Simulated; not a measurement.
# GaPNH (singlet): one geometry, many settings at distance Ga1–P2 = 2.869 Å

What do other methods and options give for GaPNH (singlet) at this geometry, and how long do they take?

Computed with an electronic-structure code, Gaussian basis. Level: the settings change from run to run.

23 further runs of the same task are left out: 2 for a known fault of the program, 19 that didn't finish, 2 set aside as unsound or not needed.

**1. What is computed**

The geometry derives from a PBE0/def2-TZVP stationary point (not a proven minimum). One bond is set to the value named and the two fragments are kept rigid. No spin-orbit coupling is included. The filled d shell of Ga may be among the frozen orbitals whatever the setting's name suggests; the logs give the count.

4 atoms, charge 0, spin multiplicity 1.

Atoms are counted from 1 here; the program's logs count them from 0.

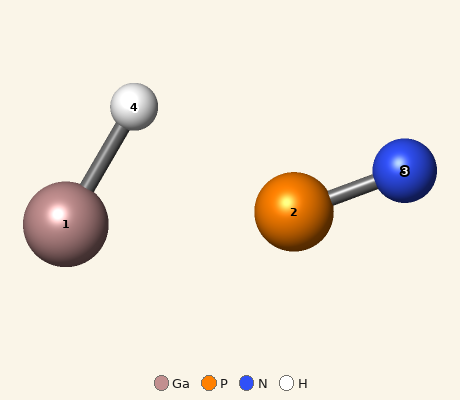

The geometry (gallium pink, phosphorus orange, nitrogen blue, hydrogen white); atoms are numbered from 1 in the order of the file.

**2. CCSD(T) on RHF/cc-pVDZ**

in.yaml

```yaml
crystal:
  periodic: [false, false, false]
  atoms:
    - {symbol: Ga, position_ang: [0.000013, -0.353433, 2.046784]}
    - {symbol: P, position_ang: [-0.000005, -0.514710, -0.817362]}
    - {symbol: N, position_ang: [0.000032, -0.153890, -2.256686]}
    - {symbol: H, position_ang: [-0.000039, 1.022032, 1.027264]}
basis:
  gaussian: {orbitals: cc-pVDZ}
magnetization: {spin_polarized: false}
hamiltonian: {pseudopotentials: {relativity: scalar}}
correlation: {method: ccsd_t, electrons: valence}
```

The run is started by

```console
$ dft run in.yaml --threads 1 --pin off --events-out ev --progress --plain --max-ram 2393MiB
```

Output, shortened:

```text
Functional definition: HF
  name "HF"
  cite "Fock, Z. Phys. 61, 126 (1930) doi:10.1007/BF01340294"
  parent pbe
[...]
695 factors; integrals over basis functions are off by at most 1.0e-3 eV
[...]
mean field -63530.13598340 eV, -2334.6894351173 hartree, gradient 2.2e-6 eV, S^2 0.000000; 1 other end points of the search recorded, 0 dependent functions left out; unrestricted orbitals would lower it
15 core orbitals not correlated: weight in the atoms' cores, before any rotation towards them, 1.000 or more for the frozen orbitals, at most 0.000 for the correlated occupied ones
reference -63530.13598340 eV, -2334.6894351173 hartree; 12, 12 occupied and 37, 37 virtual orbitals, 695 factors
second order -9.95300898 eV of doubles, -0.00000000 eV of singles
cycle   1  -9.78475568 eV  change    1.7e-1 eV  update   1.4e-1
[...]
cycle  11  -10.51363830 eV  change    2.4e-5 eV  update   2.0e-5
perturbative correction -0.54106216 eV, -0.0198836676 hartree
Total energy: -63541.19068387 eV, -2335.0956878662 hartree
Relativity: scalar
```

Wall time 3.1 s (1 thread of Intel Xeon 6975P-C, shared host).

From the report: correlation -11.0547 eV; T1 0.017; largest double amplitude 0.10.

**3. CISD/STO-3G**

Edit in.yaml of step 2 so:

```diff
@@ -8,5 +8,4 @@
 basis:
-  gaussian: {orbitals: cc-pVDZ}
-magnetization: {spin_polarized: false}
-hamiltonian: {pseudopotentials: {relativity: scalar}}
-correlation: {method: ccsd_t, electrons: valence}
+  gaussian: {orbitals: STO-3G}
+correlation: {active_space: {ras: {orbitals: [7, 0, 6], electrons: 14, max_holes: 2, max_particles: 2}, fixed_orbitals: true}}
+output: {forces: true}
```

The command is unchanged.

Output, shortened:

```text
Functional definition: HF
  name "HF"
  cite "Fock, Z. Phys. 61, 126 (1930) doi:10.1007/BF01340294"
  parent pbe
[...]
353 factors; integrals over basis functions are off by at most 5.9e-5 eV
[...]
mean field -62366.78237063 eV, -2291.9369783973 hartree, gradient 7.3e-6 eV, S^2 0.000000; 9 other end points of the search recorded, 0 dependent functions left out
reference -62366.78237063 eV, -2291.9369783973 hartree; 27, 27 occupied and 6, 6 virtual orbitals, 353 factors
state -62372.54316443 eV, -2292.1486836646 hartree
[...]
Total energy: -62372.54316443 eV, -2292.1486836646 hartree
Atom 0 at     0.000013    -0.353433     2.046784 Å, force     0.001194     1.966949    -1.858517 eV/Å
Atom 1 at    -0.000005    -0.514710    -0.817362 Å, force    -0.002571    -1.080976     0.176270 eV/Å
Atom 2 at     0.000032    -0.153890    -2.256686 Å, force     0.001865     0.229032    -0.817878 eV/Å
Atom 3 at    -0.000039     1.022032     1.027264 Å, force    -0.000489    -1.115005     2.500124 eV/Å
Dipole moment:     0.016881     0.042776    -0.078252 e Å
```

Wall time 1.3 s (1 thread of Intel Xeon 6975P-C, shared host).

From the report: 2,479 determinants.

**4. BCCD on RHF/cc-pVDZ**

Edit in.yaml of step 3 so:

```diff
@@ -8,4 +8,4 @@
 basis:
-  gaussian: {orbitals: STO-3G}
-correlation: {active_space: {ras: {orbitals: [7, 0, 6], electrons: 14, max_holes: 2, max_particles: 2}, fixed_orbitals: true}}
-output: {forces: true}
+  gaussian: {orbitals: cc-pVDZ}
+magnetization: {spin_polarized: false}
+correlation: {method: bccd, electrons: outside_noble_gas}
```

Same command.

Output, shortened:

```text
Functional definition: HF
  name "HF"
  cite "Fock, Z. Phys. 61, 126 (1930) doi:10.1007/BF01340294"
  parent pbe
[...]
694 factors; integrals over basis functions are off by at most 1.0e-3 eV
[...]
mean field -63100.33054348 eV, -2318.8943765328 hartree, gradient 2.8e-6 eV, S^2 0.000000; 1 other end points of the search recorded, 0 dependent functions left out; unrestricted orbitals would lower it
[...]
20 core orbitals not correlated: weight in the atoms' cores, before any rotation towards them, 0.999 or more for the frozen orbitals, at most 0.000 for the correlated occupied ones
reference -63100.33054348 eV, -2318.8943765328 hartree; 7, 7 occupied and 37, 37 virtual orbitals, 694 factors
second order -9.46776260 eV of doubles, -0.00000000 eV of singles
cycle   1  -9.31649221 eV  change    1.5e-1 eV  update   1.4e-1
[...]
cycle  13  -9.97202341 eV  change    1.2e-5 eV  update   5.5e-6
Total energy: -63110.30256689 eV, -2319.2608416338 hartree
```

It took 2 s on 1 thread of Intel Xeon 6975P-C, shared host.

From the report: correlation -9.9720 eV; largest double amplitude 0.09.

**5. MP2 on RHF/cc-pVDZ**

Edit in.yaml of step 4 so:

```diff
@@ -10,2 +10,4 @@
 magnetization: {spin_polarized: false}
-correlation: {method: bccd, electrons: outside_noble_gas}
+correlation: {method: mp2, electrons: valence}
+scf: {lower_state_search: full}
+output: {forces: true}
```

Launched as before.

Output, shortened:

```text
Functional definition: HF
  name "HF"
  cite "Fock, Z. Phys. 61, 126 (1930) doi:10.1007/BF01340294"
  parent pbe
[...]
694 factors; integrals over basis functions are off by at most 1.0e-3 eV
[...]
mean field -63100.33054348 eV, -2318.8943765328 hartree, gradient 2.8e-6 eV, S^2 0.000000; 1 other end points of the search recorded, 0 dependent functions left out; unrestricted orbitals would lower it
15 core orbitals not correlated: weight in the atoms' cores, before any rotation towards them, 1.000 or more for the frozen orbitals, at most 0.000 for the correlated occupied ones
reference -63100.33054348 eV, -2318.8943765328 hartree; 12, 12 occupied and 37, 37 virtual orbitals, 694 factors
second order -9.94645393 eV of doubles, -0.00000000 eV of singles
[...]
Total energy: -63110.27699742 eV, -2319.2599019729 hartree
Atom 0 at     0.000013    -0.353433     2.046784 Å, force    -0.000009     0.276179     0.048976 eV/Å
Atom 1 at    -0.000005    -0.514710    -0.817362 Å, force    -0.000080    -1.107848     2.792252 eV/Å
Atom 2 at     0.000032    -0.153890    -2.256686 Å, force     0.000085     0.831582    -3.361275 eV/Å
Atom 3 at    -0.000039     1.022032     1.027264 Å, force     0.000004     0.000086     0.520047 eV/Å
Dipole moment:    -0.000012    -0.125645     0.574838 e Å
```

Wall time 1.8 s (1 thread of Intel Xeon 6975P-C, shared host).

**6. HF/6-31G**

Edit in.yaml of step 5 so:

```diff
@@ -8,6 +8,5 @@
 basis:
-  gaussian: {orbitals: cc-pVDZ}
-magnetization: {spin_polarized: false}
-correlation: {method: mp2, electrons: valence}
-scf: {lower_state_search: full}
-output: {forces: true}
+  gaussian: {orbitals: 6-31G, point_charges: [{charge: 0.50, position_ang: [3.823, 0.545, 0.717]}]}
+magnetization: {spin_polarized: true, initial_magnetization: 0}
+hamiltonian: {xc: hf}
+output: {orbitals: {seedname: orbitals}}
```

The command is unchanged.

Output, shortened:

```text
Functional definition: HF
  name "HF"
  cite "Fock, Z. Phys. 61, 126 (1930) doi:10.1007/BF01340294"
  parent pbe
[...]
557 factors; integrals over basis functions are off by at most 4.3e-4 eV
[...]
mean field -63089.66489880 eV, -2318.5024213201 hartree, gradient 7.7e-6 eV, S^2 0.784332; 6 other end points of the search recorded, 0 dependent functions left out
reference -63089.66489880 eV, -2318.5024213201 hartree; 27, 27 occupied and 26, 26 virtual orbitals, 557 factors
Total energy: -63089.66489880 eV, -2318.5024213201 hartree
```

Wall time 2.8 s (1 thread of Intel Xeon 6975P-C, shared host).

From the report: ⟨S²⟩ of the determinant 0.784 (pure singlet: 0.00). The determinant is far from a pure spin state, so its energy mixes those of several spin states (harmless only where they are near-degenerate, as at dissociation).

**7. CCSD(T) on RHF/cc-pVDZ**

in.yaml

```yaml
crystal:
  periodic: [false, false, false]
  atoms:
    - {symbol: Ga, position_ang: [0.000013, -0.353433, 2.046784]}
    - {symbol: P, position_ang: [-0.000005, -0.514710, -0.817362]}
    - {symbol: N, position_ang: [0.000032, -0.153890, -2.256686]}
    - {symbol: H, position_ang: [-0.000039, 1.022032, 1.027264]}
basis:
  gaussian: {orbitals: cc-pVDZ}
magnetization: {spin_polarized: false}
hamiltonian: {pseudopotentials: {relativity: none}}
correlation: {method: ccsd_t, electrons: outside_noble_gas}
```

Same command.

Output, shortened:

```text
Functional definition: HF
  name "HF"
  cite "Fock, Z. Phys. 61, 126 (1930) doi:10.1007/BF01340294"
  parent pbe
[...]
694 factors; integrals over basis functions are off by at most 1.0e-3 eV
[...]
mean field -63100.33054348 eV, -2318.8943765328 hartree, gradient 2.8e-6 eV, S^2 0.000000; 1 other end points of the search recorded, 0 dependent functions left out; unrestricted orbitals would lower it
[...]
20 core orbitals not correlated: weight in the atoms' cores, before any rotation towards them, 0.999 or more for the frozen orbitals, at most 0.000 for the correlated occupied ones
reference -63100.33054348 eV, -2318.8943765328 hartree; 7, 7 occupied and 37, 37 virtual orbitals, 694 factors
second order -9.46776260 eV of doubles, -0.00000000 eV of singles
cycle   1  -9.31597842 eV  change    1.5e-1 eV  update   1.4e-1
[...]
cycle  12  -10.01831068 eV  change   -3.7e-6 eV  update   7.9e-6
perturbative correction -0.50163390 eV, -0.0184347056 hartree
Total energy: -63110.85048806 eV, -2319.2809773652 hartree
```

It took 2.7 s on 1 thread of Intel Xeon 6975P-C, shared host.

From the report: correlation -10.5199 eV; T1 0.021; largest double amplitude 0.10.

**8. CCSD/cc-pVDZ**

Edit in.yaml of step 7 so:

```diff
@@ -10,3 +10,5 @@
 magnetization: {spin_polarized: false}
-hamiltonian: {pseudopotentials: {relativity: none}}
-correlation: {method: ccsd_t, electrons: outside_noble_gas}
+hamiltonian: {xc: {name: B3LYP}}
+correlation: {method: ccsd, electrons: all}
+scf: {lower_state_search: off}
+output: {forces: true}
```

Same command.

Output, shortened:

```text
Functional definition: B3LYP
  name "B3LYP"
  cite "Stephens, Devlin, Chabalowski & Frisch, J. Phys. Chem. 98, 11623 (1994) doi:10.1021/j100096a001"
  cite "Becke, Phys. Rev. A 38, 3098 (1988) doi:10.1103/PhysRevA.38.3098"
  cite "Lee, Yang & Parr, Phys. Rev. B 37, 785 (1988) doi:10.1103/PhysRevB.37.785"
  cite "Vosko, Wilk & Nusair, Can. J. Phys. 58, 1200 (1980) doi:10.1139/p80-159"
[...]
694 factors; integrals over basis functions are off by at most 1.0e-3 eV
[...]
mean field -63171.76533896 eV, -2321.5195568463 hartree, gradient 2.7e-6 eV, S^2 0.000000; 0 other end points of the search recorded, 0 dependent functions left out
reference -63099.57306386 eV, -2318.8665396700 hartree; 27, 27 occupied and 37, 37 virtual orbitals, 694 factors
second order -11.31312426 eV of doubles, -0.63283923 eV of singles
cycle   1  -10.69872623 eV  change     1.2e0 eV  update   1.7e-1
[...]
cycle  13  -11.61477094 eV  change    1.2e-5 eV  update   3.8e-6
[...]
Total energy: -63111.18783479 eV, -2319.2933746291 hartree
Atom 0 at     0.000013    -0.353433     2.046784 Å, force    -0.000007     0.245187     0.180300 eV/Å
Atom 1 at    -0.000005    -0.514710    -0.817362 Å, force    -0.000041    -0.728652     1.153388 eV/Å
Atom 2 at     0.000032    -0.153890    -2.256686 Å, force     0.000044     0.464854    -1.775593 eV/Å
Atom 3 at    -0.000039     1.022032     1.027264 Å, force     0.000004     0.018611     0.441905 eV/Å
Dipole moment:    -0.000012    -0.146096     0.629491 e Å
Checks for a lower state left out: starts, cluster_reference, orbital_swaps, neighbouring_geometries, increment
```

Run time: 14 s. Hardware: 1 thread of Intel Xeon 6975P-C, shared host; peak memory 0.3 GiB.

From the report: correlation -11.6148 eV; T1 0.012; largest double amplitude 0.10. The orbitals are Kohn-Sham ones, so correlation energy and T1 don't compare with those on Hartree-Fock orbitals.

**9. BCCD on RHF/cc-pVDZ**

Edit in.yaml of step 8 so:

```diff
@@ -10,5 +10,4 @@
 magnetization: {spin_polarized: false}
-hamiltonian: {xc: {name: B3LYP}}
-correlation: {method: ccsd, electrons: all}
+correlation: {method: bccd, electrons: outside_noble_gas}
+accuracy: high
 scf: {lower_state_search: off}
-output: {forces: true}
```

The command is unchanged.

Output, shortened:

```text
Functional definition: HF
  name "HF"
  cite "Fock, Z. Phys. 61, 126 (1930) doi:10.1007/BF01340294"
  parent pbe
[...]
1331 factors; integrals over basis functions are off by at most 4.4e-9 eV
[...]
mean field -63100.33068305 eV, -2318.8943816616 hartree, gradient 2.7e-8 eV, S^2 0.000000; 0 other end points of the search recorded, 0 dependent functions left out
20 core orbitals not correlated: weight in the atoms' cores, before any rotation towards them, 0.999 or more for the frozen orbitals, at most 0.000 for the correlated occupied ones
reference -63100.33068305 eV, -2318.8943816616 hartree; 7, 7 occupied and 37, 37 virtual orbitals, 1331 factors
second order -9.46777897 eV of doubles, -0.00000000 eV of singles
cycle   1  -9.31648764 eV  change    1.5e-1 eV  update   1.4e-1
[...]
cycle  26  -9.97202254 eV  change    1.2e-9 eV  update  8.1e-10
Total energy: -63110.30270559 eV, -2319.2608467307 hartree
Checks for a lower state left out: stability, starts, cluster_reference, orbital_swaps, neighbouring_geometries, increment
```

Wall time 3.4 s (1 thread of Intel Xeon 6975P-C, shared host).

From the report: correlation -9.9720 eV; largest double amplitude 0.09.

**10. CCSD/cc-pVDZ**

Edit in.yaml of step 9 so:

```diff
@@ -9,5 +9,7 @@
   gaussian: {orbitals: cc-pVDZ}
-magnetization: {spin_polarized: false}
-correlation: {method: bccd, electrons: outside_noble_gas}
+magnetization: {spin_polarized: true, initial_magnetization: 0}
+hamiltonian: {xc: {name: B3LYP}}
+correlation: {method: ccsd, electrons: outside_noble_gas}
 accuracy: high
 scf: {lower_state_search: off}
+output: {forces: true}
```

Same command.

Output, shortened:

```text
Functional definition: B3LYP
  name "B3LYP"
  cite "Stephens, Devlin, Chabalowski & Frisch, J. Phys. Chem. 98, 11623 (1994) doi:10.1021/j100096a001"
  cite "Becke, Phys. Rev. A 38, 3098 (1988) doi:10.1103/PhysRevA.38.3098"
  cite "Lee, Yang & Parr, Phys. Rev. B 37, 785 (1988) doi:10.1103/PhysRevB.37.785"
  cite "Vosko, Wilk & Nusair, Can. J. Phys. 58, 1200 (1980) doi:10.1139/p80-159"
[...]
1331 factors; integrals over basis functions are off by at most 4.4e-9 eV
[...]
mean field -63171.76552956 eV, -2321.5195638508 hartree, gradient 4.6e-8 eV, S^2 0.000000; 0 other end points of the search recorded, 0 dependent functions left out
20 core orbitals not correlated: weight in the atoms' cores, before any rotation towards them, 0.999 or more for the frozen orbitals, at most 0.000 for the correlated occupied ones
reference -63099.57320152 eV, -2318.8665447292 hartree; 7, 7 occupied and 37, 37 virtual orbitals, 1331 factors
second order -10.18384471 eV of doubles, -0.38603673 eV of singles
cycle   1  -9.60162143 eV  change    9.5e-1 eV  update   1.6e-1
[...]
cycle  26  -10.45345535 eV  change  -1.1e-10 eV  update   1.0e-9
[...]
Total energy: -63110.02665687 eV, -2319.2507021275 hartree
Atom 0 at     0.000013    -0.353433     2.046784 Å, force    -0.000003     0.157844     0.322372 eV/Å
Atom 1 at    -0.000005    -0.514710    -0.817362 Å, force    -0.000043    -0.738058     1.127578 eV/Å
Atom 2 at     0.000032    -0.153890    -2.256686 Å, force     0.000046     0.474539    -1.820029 eV/Å
Atom 3 at    -0.000039     1.022032     1.027264 Å, force     0.000001     0.105676     0.370079 eV/Å
Dipole moment:    -0.000012    -0.144647     0.631831 e Å
Checks for a lower state left out: starts, cluster_reference, orbital_swaps, neighbouring_geometries, increment
```

Wall time 22 s (1 thread of Intel Xeon 6975P-C, shared host); peak memory 0.35 GiB.

From the report: ⟨S²⟩ of the determinant 0.000 (pure singlet: 0.00); correlation -10.4535 eV; T1 0.021; largest double amplitude 0.10. The orbitals are Kohn-Sham ones, so correlation energy and T1 don't compare with those on Hartree-Fock orbitals.

**11. All runs side by side**

| level | correlated | functions | energy (eV) | time |
| --- | --- | --- | --- | --- |
| CCSD(T) on RHF/cc-pVDZ (relativity set) | valence | 64 | -63541.1907 | 3.1 s |
| CISD/STO-3G | outside noble gas | 33 | -62372.5432 | 1.3 s |
| BCCD on RHF/cc-pVDZ | outside noble gas | 64 | -63110.3026 | 2 s |
| MP2 on RHF/cc-pVDZ | valence | 64 | -63110.2770 | 1.8 s |
| HF/6-31G (beside a point charge) |  | 53 | -63089.6649 | 2.8 s |
| CCSD(T) on RHF/cc-pVDZ | outside noble gas | 64 | -63110.8505 | 2.7 s |
| CCSD/cc-pVDZ (on B3LYP orbitals) | all | 64 | -63111.1878 | 14 s |
| BCCD on RHF/cc-pVDZ | outside noble gas | 64 | -63110.3027 | 3.4 s |
| CCSD/cc-pVDZ (on B3LYP orbitals) | outside noble gas | 64 | -63110.0267 | 22 s |

**12. What came out**

| quantity | value |
| --- | --- |
| runs | 9 |
| quickest | CISD/STO-3G, 1.3 s |
| slowest | CCSD/cc-pVDZ (on B3LYP orbitals), 22 s |

What this shows: Total energies in different bases, with other cores or another treatment of relativity can't be set against each other. CCSD/cc-pVDZ (on B3LYP orbitals) took 17 times as long as CISD/STO-3G; the jobs differ in more than the method.
